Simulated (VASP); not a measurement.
## Dielectric calculation of ZnSe

System: ZnSe (F-43m, 2 atoms in the cell).
Method: Kohn-Sham DFT of a periodic cell, LDA, VASP PAW LDA potentials, recommended, no spin polarisation (VASP 6.6.1).

The structure derives from an entry of the Crystallography Open Database. It belongs to a series of runs on one base structure; here: grid = ENCUT=250 k=12x12x12 EDIFF=1e-08 PREC=Accurate LREAL=False SIGMA=0.01.

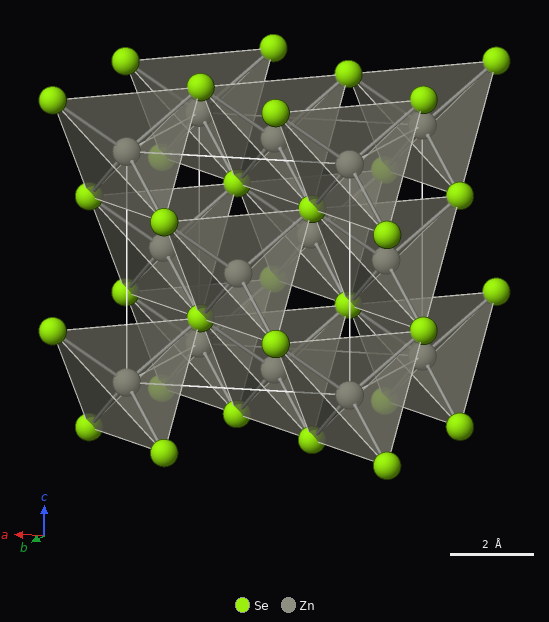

The input geometry (polyhedral view of the cell 4 times as large as that of the calculation, set on its symmetry axes, seen at an oblique angle; polyhedra are completed across the faces of the cell).

### INCAR
```
  PREC = Accurate
  ENCUT = 250
  EDIFF = 1E-8
  ISMEAR = 0
  SIGMA = 0.01
  LREAL = F
  LASPH = T
  NELM = 100
  ALGO = Normal
  ISIF = 2
  LWAVE = F
  LCHARG = F
  LEPSILON = T
```

### KPOINTS
```
regular mesh
0
Gamma
  12 12 12
```

### POSCAR
```
ZnSe
1.0
    0.0000000000      2.8338000000      2.8338000000
    2.8338000000      0.0000000000      2.8338000000
    2.8338000000      2.8338000000      0.0000000000
Se Zn
1 1
Direct
    0.7500000000      0.7500000000      0.7500000000
    0.0000000000      0.0000000000      0.0000000000
```

Run on 1 thread of AMD EPYC (Zen 4), 64 GiB of memory available, shared host.

Command:
```bash
cat potpaw_LDA.64/Se/POTCAR potpaw_LDA.64/Zn/POTCAR > POTCAR
mpirun -np 1 vasp_std > vasp.out
```

### OSZICAR
```
N       E                     dE             d eps       ncg     rms          rms(c)
DAV:   1     0.592534511229E+02    0.59253E+02   -0.60973E+03  1872   0.897E+02
DAV:   2    -0.471148807605E+01   -0.63965E+02   -0.61604E+02  2167   0.201E+02
DAV:   3    -0.762888243292E+01   -0.29174E+01   -0.29111E+01  2162   0.468E+01
DAV:   4    -0.764644211211E+01   -0.17560E-01   -0.17559E-01  2167   0.391E+00
DAV:   5    -0.764652810009E+01   -0.85988E-04   -0.85988E-04  2127   0.247E-01    0.458E+00
DAV:   6    -0.735538517762E+01    0.29114E+00   -0.78084E-01  2564   0.279E+01    0.343E+00
DAV:   7    -0.733525367451E+01    0.20132E-01   -0.18072E-01  1997   0.368E+00    0.150E+00
DAV:   8    -0.733122753993E+01    0.40261E-02   -0.30239E-03  2237   0.522E-01    0.403E-01
DAV:   9    -0.733069578062E+01    0.53176E-03   -0.60549E-04  2197   0.387E-01    0.644E-02
DAV:  10    -0.733070816633E+01   -0.12386E-04   -0.10223E-04  2077   0.131E-01    0.168E-02
[... 97 further cycles ...]
RMM:   2    -0.919415319936E+00   -0.83069E-01   -0.17681E-02 12338   0.721E-01    0.144E+00
RMM:   3    -0.877828531398E+00    0.41587E-01   -0.32939E-02 11937   0.102E+00    0.770E-01
RMM:   4    -0.892875885006E+00   -0.15047E-01   -0.39360E-02 12438   0.105E+00    0.144E-01
RMM:   5    -0.900844363879E+00   -0.79685E-02   -0.13444E-03 12685   0.212E-01    0.210E-02
RMM:   6    -0.901584502184E+00   -0.74014E-03   -0.15603E-05 12200   0.432E-02    0.127E-02
RMM:   7    -0.901834851958E+00   -0.25035E-03    0.39052E-06 12836   0.125E-02    0.184E-03
RMM:   8    -0.901856507348E+00   -0.21655E-04    0.16355E-06 12567   0.291E-03    0.818E-04
RMM:   9    -0.901853604978E+00    0.29024E-05    0.21215E-07 13011   0.859E-04    0.103E-04
RMM:  10    -0.901856923098E+00   -0.33181E-05   -0.27933E-08  8338   0.165E-04    0.402E-05
RMM:  11    -0.901857572305E+00   -0.64921E-06    0.49329E-08  7183   0.834E-05    0.776E-06
```

### Parts of OUTCAR
```
PREC = Accurate
   ENCUT = 250
   EDIFF = 1E-8
   ISMEAR = 0
   LREAL = F
   LASPH = T
   NELM = 100
   ISIF = 2
   LEPSILON = T

 Found     72 irreducible k-points:

 Following reciprocal coordinates:
            Coordinates               Weight
  0.000000  0.000000  0.000000      1.000000
  0.083333  0.000000  0.000000      8.000000
  0.166667  0.000000  0.000000      8.000000
  0.250000  0.000000  0.000000      8.000000
  0.333333  0.000000  0.000000      8.000000
  0.416667  0.000000  0.000000      8.000000
   k-points           NKPTS =     72   k-points in BZ     NKDIM =     72   number of bands    NBANDS=     13
   number of dos      NEDOS =    301   number of ions     NIONS =      2
   total plane-waves  NPLWV =  13824
   dimension x,y,z NGX =    24 NGY =   24 NGZ =   24
   dimension x,y,z NGXF=    48 NGYF=   48 NGZF=   48
   ions per type =               1   1
   NGX,Y,Z   is equivalent  to a cutoff of   9.96,  9.96,  9.96 a.u.
   NGXF,Y,Z  is equivalent  to a cutoff of  19.91, 19.91, 19.91 a.u.
 SYSTEM =  unknown system
   PREC   = accura    normal or accurate (medium, high low for compatibility)
   ISTART =      0    job   : 0-new  1-cont  2-samecut
   ICHARG =      2    charge: 1-file 2-atom 10-const
   ISPIN  =      1    spin polarized calculation?
   LNONCOLLINEAR =      F non collinear calculations
   LSORBIT =      F    spin-orbit coupling
   LASPH  =      T    aspherical Exc in radial PAW
   ENCUT  =  250.0 eV  18.37 Ry    4.29 a.u.   5.17  5.17  5.17*2*pi/ulx,y,z
   NELM   =    100;   NELMIN=  2; NELMDL= -5     # of ELM steps
   EDIFF  = 0.1E-07   stopping-criterion for ELM
   LREAL  =      F    real-space projection
   EDIFFG = 0.1E-06   stopping-criterion for IOM
   NSW    =      0    number of steps for IOM
   IBRION =     -1    ionic relax: 0-MD 1-quasi-New 2-CG
   NFREE  =      0    steps in history (QN), initial steepest desc. (CG)
   ISIF   =      2    stress and relaxation
   ISYM   =      2    0-nonsym 1-usesym 2-fastsym
   POTIM  = 0.5000    time-step for ionic-motion
   TEBEG  =    0.0;   TEEND  =   0.0 temperature during run
   PSTRESS=    0.0 pullay stress
   NELECT =      18.0000    total number of electrons
   NUPDOWN=      -1.0000    fix difference up-down
   EMIN   =  10.00;   EMAX   =-10.00  energy-range for DOS
   EFERMI =   0.00;   METHOD = LEGACY
   ISMEAR =     0;   SIGMA  =   0.01  broadening in eV -4-tet -1-fermi 0-gaus
   EFERMI_NEDOS =   21; number of points for ismear=-14 and -15
   IALGO  =     38    algorithm
   IMIX   =      4    mixing-type and parameters
     AMIX     =   0.40;   BMIX     =  1.00
     AMIX_MAG =   1.60;   BMIX_MAG =  1.00
  volume/ion in A,a.u.               =      22.76       153.57
  Fermi-wavevector in a.u.,A,eV,Ry     =   1.201673  2.270834 19.647073  1.444019
  Thomas-Fermi vector in A             =   2.337476
   LORBIT       =      0    0 simple, 1 ext, 2 COOP (PROOUT), +10 PAW based schemes
   GGA     = CA    functional components
   LHFCALC =     F    Hartree Fock is set to
   AEXX    =    0.0000 exact exchange contribution
   IVDW    =     0    specifies the selected vdW correction
   LEPSILON=     T    determine dielectric tensor
   LRPA    =     F    only Hartree local field effects (RPA)
 non-spin polarized calculation
 Gauss-broadening in eV      SIGMA  =   0.01
  energy-cutoff  :      250.00
  volume of cell :       45.51
 maximum number of plane-waves:       424
 NGX is ok and might be reduce to    24
   NGX = 11   NGY = 11   NGZ = 11

--------------------------------------- Ionic step        1  -------------------------------------------

 number of electron      17.9999993 magnetization

 E-fermi :   1.5786     XC(G=0):  -9.6986     alpha+bet : -7.3451

 val. band max:        1.5038109837   @ k =   0.0000   0.0000   0.0000
 cond. band min:       2.5729694809   @ k =   0.0000   0.0000   0.0000
 fundamental gap:      1.0691584972
 Fermi energy:         1.5785719306

 k-point     1 :       0.0000    0.0000    0.0000
  band No.  band energies     occupation
      1     -11.7840      2.00000
      2      -5.2265      2.00000
      3      -5.2265      2.00000
      4      -5.2265      2.00000
      5      -4.8756      2.00000
      6      -4.8756      2.00000
      7       1.5038      2.00000
      8       1.5038      2.00000
      9       1.5038      2.00000
     10       2.5730      0.00000
     11       7.2100      0.00000
     12       7.2100      0.00000
     13       7.2100      0.00000

 k-point     2 :       0.0833    0.0000    0.0000
  band No.  band energies     occupation
      1     -11.7382      2.00000
      2      -5.2219      2.00000
      3      -5.2182      2.00000
      4      -5.2182      2.00000
      5      -4.8748      2.00000
      6      -4.8748      2.00000
      7       0.7083      2.00000
      8       1.4325      2.00000
      9       1.4325      2.00000
     10       3.2295      0.00000
     11       7.1308      0.00000
     12       7.3327      0.00000
     13       7.3327      0.00000

 k-point     3 :       0.1667    0.0000    0.0000
  band No.  band energies     occupation
      1     -11.6087      2.00000
      2      -5.2077      2.00000
      3      -5.1983      2.00000
      4      -5.1983      2.00000
      5      -4.8714      2.00000
      6      -4.8714      2.00000
      7      -0.4688      2.00000
      8       1.2493      2.00000
      9       1.2493      2.00000
     10       3.8893      0.00000
     11       7.2452      0.00000
     12       7.6150      0.00000
     13       7.6150      0.00000

 k-point     4 :       0.2500    0.0000    0.0000
  band No.  band energies     occupation
      1     -11.4200      2.00000
      2      -5.1772      2.00000
      3      -5.1772      2.00000
      4      -5.1606      2.00000
      5      -4.8700      2.00000
      6      -4.8700      2.00000
      7      -1.6169      2.00000
      8       1.0223      2.00000
      9       1.0223      2.00000
     10       4.0833      0.00000
     11       7.8464      0.00000
     12       7.8464      0.00000
     13       7.9176      0.00000

 k-point     5 :       0.3333    0.0000    0.0000
  band No.  band energies     occupation
      1     -11.2153      2.00000
      2      -5.1568      2.00000
      3      -5.1568      2.00000
      4      -5.0519      2.00000
      5      -4.8681      2.00000
      6      -4.8681      2.00000
      7      -2.6320      2.00000
      8       0.8182      2.00000
      9       0.8182      2.00000
     10       4.0143      0.00000
     11       7.8905      0.00000
     12       7.8905      0.00000
     13       8.9011      0.00000

 k-point     6 :       0.4167    0.0000    0.0000
  band No.  band energies     occupation
      1     -11.0531      2.00000
      2      -5.1466      2.00000
      3      -5.1466      2.00000
      4      -4.8635      2.00000
      5      -4.8616      2.00000
      6      -4.8616      2.00000
      7      -3.4232      2.00000
      8       0.6785      2.00000
      9       0.6785      2.00000
     10       3.9153      0.00000
     11       7.8309      0.00000
     12       7.8309      0.00000
     13       9.6529      0.00000

 [... further k-points ...]

  FORCE on cell =-STRESS in cart. coord.  units (eV):
  Direction    XX          YY          ZZ          XY          YZ          ZX
  --------------------------------------------------------------------------------------
  -------------------------------------------------------------------------------------
  Total       -1.8131128     -1.8131128     -1.8131128      0.0000000     -0.0000000      0.0000000
  in kB      -63.8260287    -63.8260287    -63.8260287      0.0000000     -0.0000000      0.0000000
  external PRESSURE =     -63.8260287 kB  Pullay stress =       0.0000000 kB

 VOLUME and BASIS-vectors are now :
 -----------------------------------------------------------------------------
  energy-cutoff  :      250.00
  volume of cell :       45.51
      direct lattice vectors                 reciprocal lattice vectors
     0.000000000  2.833800000  2.833800000    -0.176441527  0.176441527  0.176441527
     2.833800000  0.000000000  2.833800000     0.176441527 -0.176441527  0.176441527
     2.833800000  2.833800000  0.000000000     0.176441527  0.176441527 -0.176441527

 POSITION                                       TOTAL-FORCE (eV/Angst)
 -----------------------------------------------------------------------------------
      4.25070      4.25070      4.25070        -0.000000     -0.000000      0.000000
      0.00000      0.00000      0.00000         0.000000      0.000000     -0.000000
 -----------------------------------------------------------------------------------
    total drift:                                0.000003      0.000003      0.000002

  FREE ENERGIE OF THE ION-ELECTRON SYSTEM (eV)
  ---------------------------------------------------
  free  energy   TOTEN  =        -7.3307074887 eV

  energy  without entropy=       -7.3307074887  energy(sigma->0) =       -7.33070749

 HEAD OF MICROSCOPIC STATIC DIELECTRIC TENSOR (INDEPENDENT PARTICLE, excluding Hartree and local field effects)
 ------------------------------------------------------
           8.315471     0.000000     0.000000
           0.000000     8.315471     0.000000
           0.000000     0.000000     8.315471
 ------------------------------------------------------

 Free energy of the ion-electron system (eV)
  ---------------------------------------------------
  ---------------------------------------------------
  free energy    TOTEN  =        -0.90185756 eV

  energy without entropy =       -0.90185756

------------------------ aborting loop because EDIFF is reached ----------------------------------------

--------------------------------------- Ionic step        2  -------------------------------------------

------------------------ aborting loop because EDIFF is reached ----------------------------------------

--------------------------------------- Ionic step        3  -------------------------------------------

 Free energy of the ion-electron system (eV)
  ---------------------------------------------------
  ---------------------------------------------------
  free energy    TOTEN  =        -0.90185757 eV

  energy without entropy =       -0.90185757

------------------------ aborting loop because EDIFF is reached ----------------------------------------

 PIEZOELECTRIC TENSOR FIELD DIRECTION 3  (e Angst)
 -----------------------------------------------------------------------------
    -0.00081  2.01238  0.00000           (  0.00000 -0.02984  0.00000)
     2.01238 -0.00081  0.00000           ( -0.02984  0.00000  0.00000)
     0.00000  0.00000 -0.00076           (  0.00000  0.00000 -0.00000)

 PIEZOELECTRIC TENSOR FIELD DIRECTION 3  (C/m^2)
 -----------------------------------------------------------------------------
    -0.00028  0.70841  0.00000
     0.70841 -0.00028  0.00000
     0.00000  0.00000 -0.00027

 MACROSCOPIC STATIC DIELECTRIC TENSOR (including local field effects in DFT)
 ------------------------------------------------------
           7.788861    -0.000000     0.000000
          -0.000000     7.788861     0.000000
          -0.000000    -0.000000     7.788861
 ------------------------------------------------------

 PIEZOELECTRIC TENSOR (including local field effects)  for field in x, y, z        (e  Angst)
          XX          YY          ZZ          XY          YZ          ZX
  --------------------------------------------------------------------------------
  x     0.00000    -0.00000    -0.00000     0.00000     2.02114     0.00000
  y     0.00000     0.00000     0.00000     0.00000    -0.00000     2.02114
  z     0.00000    -0.00000     0.00000     2.02114     0.00000     0.00000

 PIEZOELECTRIC TENSOR (including local field effects)  for field in x, y, z        (C/m^2)
          XX          YY          ZZ          XY          YZ          ZX
  --------------------------------------------------------------------------------
  x     0.00000    -0.00000    -0.00000     0.00000     0.71149     0.00000
  y     0.00000     0.00000     0.00000     0.00000    -0.00000     0.71149
  z     0.00000    -0.00000     0.00000     0.71149     0.00000     0.00000

 BORN EFFECTIVE CHARGES (including local field effects) (in |e|, cummulative output)
 ---------------------------------------------------------------------------------
 ion    1
    1    -2.06174     0.00000     0.00000
    2     0.00000    -2.06174     0.00000
    3     0.00000     0.00000    -2.06174
 ion    2
    1     2.06174     0.00000     0.00000
    2    -0.00000     2.06174    -0.00000
    3     0.00000     0.00000     2.06174
```

### CONTCAR
```
ZnSe
   1.00000000000000
     0.0000000000000000    2.8338000000000001    2.8338000000000001
     2.8338000000000001    0.0000000000000000    2.8338000000000001
     2.8338000000000001    2.8338000000000001    0.0000000000000000
  Se              Zn
     1     1
Direct
     0.7500000000000000    0.7500000000000000    0.7500000000000000
     0.0000000000000000    0.0000000000000000    0.0000000000000000

  0.00000000E+00  0.00000000E+00  0.00000000E+00
  0.00000000E+00  0.00000000E+00  0.00000000E+00
```

### Results in brief

```csv
quantity,value
outcome,converged
space group (tolerance 0.01 Å),F-43m (216)
electrons treated,18
Fermi energy of the self-consistent step,1.579 eV
gap on the k-point mesh,1.07 eV
"ε∞ (xx, yy, zz)","7.79, 7.79, 7.79"
wall time,3.7 min
peak memory,0.23 GiB
```

### Remarks

Settings chosen away from the usual ones: grid = ENCUT=250 k=12x12x12 EDIFF=1e-08 PREC=Accurate LREAL=False SIGMA=0.01. The settings depart from the standard set-up of this series, which can bear on the numbers.
